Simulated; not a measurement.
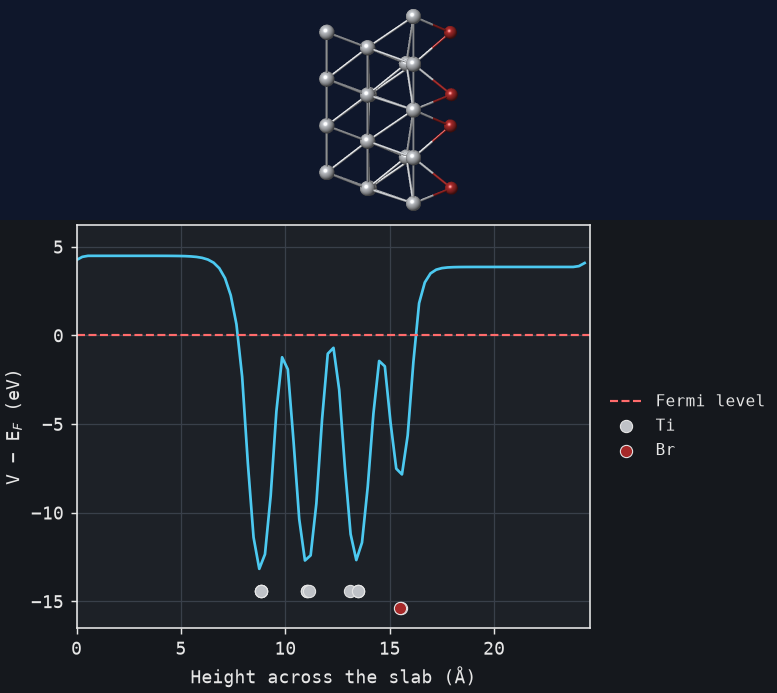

Plane-averaged electrostatic potential energy of an electron across the slab; circles at the bottom mark the heights of the atoms. The structure is drawn too.

The input:

```
crystal:
  lattice:
    - [5.8152957309, 0.0, 0.0]
    - [-2.9076478655, 5.0361938335, 0.0]
    - [0.0, 0.0, 24.6085690814]
  atoms:
    - { symbol: Ti, position: [0.3333333333, 0.1666666667, 0.3250900113] }
    - { symbol: Ti, position: [0.3333333333, 0.6666666667, 0.3250900113] }
    - { symbol: Ti, position: [0.8333333333, 0.1666666667, 0.3250900113] }
    - { symbol: Ti, position: [0.8333333333, 0.6666666667, 0.3250900113] }
    - { symbol: Ti, position: [0.6689456488, 0.3313823828, 0.4144134563] }
    - { symbol: Ti, position: [0.6689001435, 0.8377096445, 0.4144332433] }
    - { symbol: Ti, position: [0.1624770248, 0.3313583954, 0.4144188723] }
    - { symbol: Ti, position: [0.1667871877, 0.8335199269, 0.418073403] }
    - { symbol: Ti, position: [0.0041821182, 0.5079335486, 0.5148673932] }
    - { symbol: Ti, position: [0.0043868761, -0.0023120947, 0.5148902845] }
    - { symbol: Ti, position: [0.5006885304, 0.5009239457, 0.4994429804] }
    - { symbol: Ti, position: [0.4938834898, -0.0022285052, 0.5148841509] }
    - { symbol: Br, position: [0.1674888488, 0.8343509935, 0.5977834446] }
    - { symbol: Br, position: [-0.1658169984, 0.1677838318, 0.5956415718] }
basis:
  ecutwfc: 420
kpoints:
  mp_grid: { grid: [4, 4, 1] }
hamiltonian:
  xc: pbe
scf:
  occupations: { method: gaussian, width: 0.1 }
output:
  forces: true
  eigenvalues: true
  write_density: true
  volumetric_format: npy
efield:
  axis: 3
  dipole_correction: true
  ramp_width: 0.04
```

Launched with:
```bash
dft run input.yaml --threads 4 --pin off --max-ram 10240MiB --backend cpu --events-out ev --progress --plain --runs-dir out
```

What is the work function?

Answer. The work function is 3.86 eV at the right face and 4.48 eV at the left.

How thick are slab and vacuum?

Answer. The outermost atoms are 6.7 Å apart, which leaves 17.9 Å of vacuum in a cell 24.6 Å high.

Do the two faces differ, and what does that say about the slab's dipole?

Answer. The vacuum level is 0.63 eV higher at the left than at the right, so the slab carries a dipole along its normal; the ramp in the vacuum, at or near the edge of the plot, is the dipole correction that keeps each side flat.

Timing: the PBE single point behind this (14 atoms in its input) needed 19 s (wall time) on 4 threads of Arm Neoverse V1, with a peak memory of 1.7 GiB. The host was shared with other jobs. The program was a development build.
